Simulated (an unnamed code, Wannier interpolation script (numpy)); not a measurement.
# Au: Hall response at cheaper and tighter settings, part 2 of 2

Cheaper and tighter settings are run for Au. Which results move, and what do they cost?

unnamed code; PBEsol, plane waves, spinors with spin–orbit coupling; Wannier interpolation.

So far. Step 8 (SCF on spinors, the unnamed code): The run, held to time reversal, converged; its Fermi energy lies at 20.79 eV on this program's zero. Step 8 (SCF on spinors, the unnamed code): Against the run before, the free energy moves by 14 meV an atom.

The database entry behind the starting cell differs from later determinations by our own check (0.1 to 0.3 % short, probably kX units), so it need not match the best structure at ambient conditions.

**9. Overlaps and projections**

Level of this step: PBEsol plane-wave DFT on spinors with spin-orbit coupling, PAW potentials; Wannier functions (unnamed code).

The Wannier step is made anew for this run.

Trial orbitals: Au 6s, Au 6p and Au 5d (18 spinor functions). The windows are counted from the Fermi energy of the run before: outer to 37.9 eV above it, frozen to 4.0 eV.

Input file input.yaml:

```yaml
crystal:
  lattice:
    - [0.0, 2.035, 2.035]
    - [2.035, 0.0, 2.035]
    - [2.035, 2.035, 0.0]
  atoms:
    - { symbol: Au, position: [0.0, 0.0, 0.0] }
kpoints:
  mp_grid: { grid: [11, 11, 11] }
scf:
  occupations: { method: fermi_dirac, width: 0.05 }
  n_extra_bands: 9
  max_iter: 120
hamiltonian:
  xc: pbesol
magnetization:
  noncollinear: true
  spin_orbit: true
checkpoint:
  read: ck
output:
  wannier:
    kmesh: [7, 7, 7]
    projections:
      - { species: Au, l: s, shell: 6 }
      - { species: Au, l: p, shell: 6 }
      - { species: Au, l: d, shell: 5 }
    seedname: w
    disentanglement: { window: [10.58, 58.64], frozen_window: [10.58, 24.79] }
```

Run with:

```sh
dft run input.yaml --threads 2 --pin off --max-ram 5120MiB --backend cpu --events-out ev --progress --plain --runs-dir out
```

Numbers of over 12 decimals in the logs are rounded to 6 here.

Output:

```text
[...]
Crystal: 1 atoms, lattice volume = 16.855 Å³
Basis set: ecut = 420 eV, 331 PW (Γ)
Bands: 28, of which v1, the nominal top of the filled ones, is band 19 counted from 1 (18 counted from 0)
Symmetry: 48 space group operations + 48 with time reversal
[...]
k-points: 56 of 1331
Projection manifold: j_resolved (fully-relativistic pseudo-atomic orbitals)
[...]
k-point 0: bands = [... 15 lower, 16.6087, 17.8604, 17.8604, 17.8604, 17.8604, 35.1746, 35.1746, 38.3746, ... 5 higher]
  k-point 1: bands = [... 15 lower, 16.6568, 17.7700, 17.7700, 17.8787, 17.8787, 35.4978, 35.4978, 37.3613, ... 5 higher]
  k-point 2: bands = [... 15 lower, 16.8426, 17.5990, 17.5990, 18.0092, 18.0092, 34.3034, 34.3034, 36.3401, ... 5 higher]
  k-point 55: bands = [... 15 lower, 17.6354, 19.1348, 19.1348, 24.9720, 24.9720, 26.3934, 26.3934, 27.8021, ... 5 higher]
[key lines of the parts left out:]
SCF converged after 2 iterations
Magnetization: |M| = 0.0000 μB,  M = (+0.0000, +0.0000, +0.0000) μB
Free energy (F): -13043.872859 eV
Fermi energy:    20.791801 eV
```

Run time: 14 s. Hardware: 2 threads of Arm Neoverse V1, shared host; peak memory 0.75 GiB.

The run wrote the overlaps, projections and energies for the next step.

**10. Interpolation on dense meshes**

The script again builds its own model from the overlaps and sums it.

Input file berry.in:

```
seed = w
model = projections
fermi_energy = 20.79171
temperature = 300
threads = 2
electrons = 11
meshes = 35 35 35  70 70 70  105 105 105
reduce_mesh = true
outer_window = 10.58 57.81
frozen_window = 10.58 24.79
subspace_iterations = 15
spread_steps = 150
start = atomic
l_leaves_out = 2  # p shells of the metals
broadening = 0.1
bands_file = bands.tsv
path = 0 0 0  0.5 0 0.5  0.625 0.25 0.625  0.375 0.375 0.75  0 0 0  0.5 0.5 0.5
check_window = 1.5
```

Run with:

```sh
python berry.py berry.in
```

Output:

```text
Wannier interpolation of Berry-phase quantities

 bands 46, functions 18, k-points 343 (7 7 7), neighbours 8
 states in the outer window: 32 to 36; frozen: 12 to 14
 subspace: Omega_I = 14.5051 A^2 after 15 iterations; least singular value of the projections 9.55e-02; spread descent 17 steps; share on the trial orbitals 0.9912
 total spread 23.6039 A^2
   n      centre (A)                     spread (A^2)
   1    0.0000    0.0000    0.0000     1.6464
   2    0.0000    0.0000    0.0000     1.6464
   3    0.0000    0.0000    0.0000     2.1065
   4    0.0000    0.0000    0.0000     2.1065
   5    0.0000    0.0000    0.0000     2.1065
   6    0.0000    0.0000    0.0000     2.1065
[...]
sums are averaged over 96 operations of the point group (48 with time reversal)
 Fermi level of the model for 11 electrons at 300 K: 20.8467 eV (+55 meV from the typed one)

 bands on the path within 1.5 eV of the Fermi level: miss against the run's own, r.m.s. 22.9 meV, largest 93 meV (108 levels)
 model ready after 10 s

 anomalous Hall conductivity at the Fermi level (S/cm)
   mesh            T = 0: yz          zx          xy    |  T: yz          zx          xy       seconds   points summed
   35   35   35          0.0         0.0         0.0  |         0.0         0.0         0.0      12.6     42875
   70   70   70          0.0         0.0         0.0  |         0.0         0.0         0.0       5.0     16121
  105  105  105          0.0         0.0         0.0  |         0.0         0.0         0.0      11.8     41160
 mesh 35 35 35: spin Hall z:xy x:yz y:zx     381.0     381.0     381.0; orbital     228.3     228.3     228.3; Nernst   0.000   0.000   0.000
 mesh 70 70 70: spin Hall z:xy x:yz y:zx     381.0     381.0     381.0; orbital     228.2     228.2     228.2; Nernst   0.000   0.000   0.000
 mesh 105 105 105: spin Hall z:xy x:yz y:zx     381.2     381.2     381.2; orbital     228.3     228.3     228.3; Nernst   0.000   0.000   0.000
 largest part removed by the averaging on the shifted mesh 35 35 35 (noise of model and mesh): ahc 0, shc 1, ohc 2

 at the Fermi level, T = 300 K: states below 11.000, density of states 0.307 /eV a cell
[...]
plasma energies xx yy zz (eV):    8.667    8.667    8.667
[...]
spin Hall conductivity ((hbar/e) S/cm); rows current, columns field
   x         0.0        0.0        0.0
             0.0        0.0      381.2
             0.0     -381.2        0.0
   y         0.0        0.0     -381.2
             0.0        0.0        0.0
           381.2        0.0        0.0
   z         0.0      381.2        0.0
          -381.2        0.0        0.0
             0.0        0.0        0.0
 orbital (atom-centred) Hall conductivity ((hbar/e) S/cm); rows current, columns field
   x         0.0        0.0        0.0
             0.0        0.0      228.3
             0.0     -228.3        0.0
   y         0.0        0.0     -228.3
             0.0        0.0        0.0
           228.3        0.0        0.0
   z         0.0      228.3        0.0
          -228.3        0.0        0.0
             0.0        0.0        0.0
[...]
done after 39 s
```

Wall time 40 s (2 threads); peak memory 0.49 GiB; 71 s of CPU time.

Counting electrons on the dense mesh moves the Fermi energy by +55 meV from the typed one; the mesh and smearing of the self-consistent run and the miss of the model all enter. All sums of the script use the moved value.

The model follows the run's bands within 1.5 eV of the Fermi energy to 23 meV r.m.s. and 93 meV at worst, inside the 50 and 400 meV that were set as limits.

On the meshes from coarse to fine the spin Hall component z:xy at 300 K reads 381, 381 and 381 (hbar/e) S/cm. The last step changes it by under 1 %, so at the Fermi energy the sum has settled for this model.

**11. Side by side**

```csv
run,spin Hall conductivity ((hbar/e) S/cm),"miss along the path near the Fermi energy, r.m.s. (eV)",core-minutes
"420 eV, SCF 9×9×9, Wannier 6×6×6",379,0.0239,1.7
"420 eV, SCF 11×11×11, Wannier 7×7×7",381,0.0229,1.9
```

The runs together, line z:xy. Table of spin Hall conductivity, z:xy by shift of the Fermi energy, zero at the neutral filling; values in (hbar/e) S/cm:

```csv
shift of the Fermi energy (eV),"420 eV, SCF 9×9×9, Wannier 6×6×6","420 eV, SCF 11×11×11, Wannier 7×7×7"
-1.50,1344,1349
-1.25,960,965
-1.00,744,746
-0.75,609,612
-0.50,510,513
-0.25,435,438
0.00,379,381
0.25,335,337
0.50,300,302
0.75,274,274
1.00,252,253
1.25,236,237
1.50,226,226
```

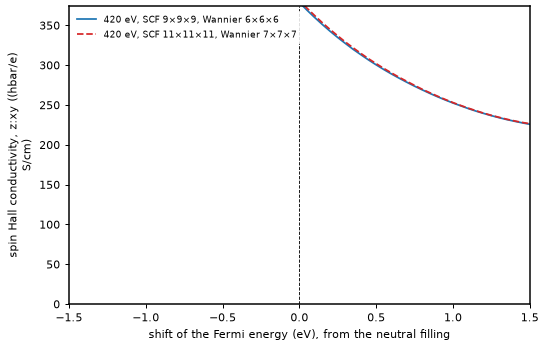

Spin Hall conductivity, z:xy against shift of the Fermi energy.

**12. Summary of results**

* spin Hall conductivity z:xy, 420 eV, SCF 9×9×9, Wannier 6×6×6: 379 (hbar/e) S/cm
* spin Hall conductivity z:xy, 420 eV, SCF 11×11×11, Wannier 7×7×7: 381 (hbar/e) S/cm

**Reading.** Runs whose values don't stand are left out. From the first to the last of the runs compared the spin Hall conductivity goes from 379 to 381 (hbar/e) S/cm, at 1.1 times the cost; the last two runs agree within 1 %. Only the intrinsic part is computed; wherever there are carriers, scattering adds side-jump and skew parts of either sign.

[Logs and program files are shortened in this print: banners, set-up blocks, solver, clock and traceback lines can be left out without a mark of their own.]

[Logs are printed without paths, hosts, clocks, repeated set-up lines and the standing remarks that a program may print on its own settings, such as how far it seeks lower states.]

[Hosts, paths, dates, database ids (printed as entryN), source tags and the programs' standing remarks are cut or masked in the printed files.]

[Where a cell is said to come from a database of computed structures, the database is the Materials Project.]

[Lattice constants of own cells that a recipe calls measured were typed without a cited source.]
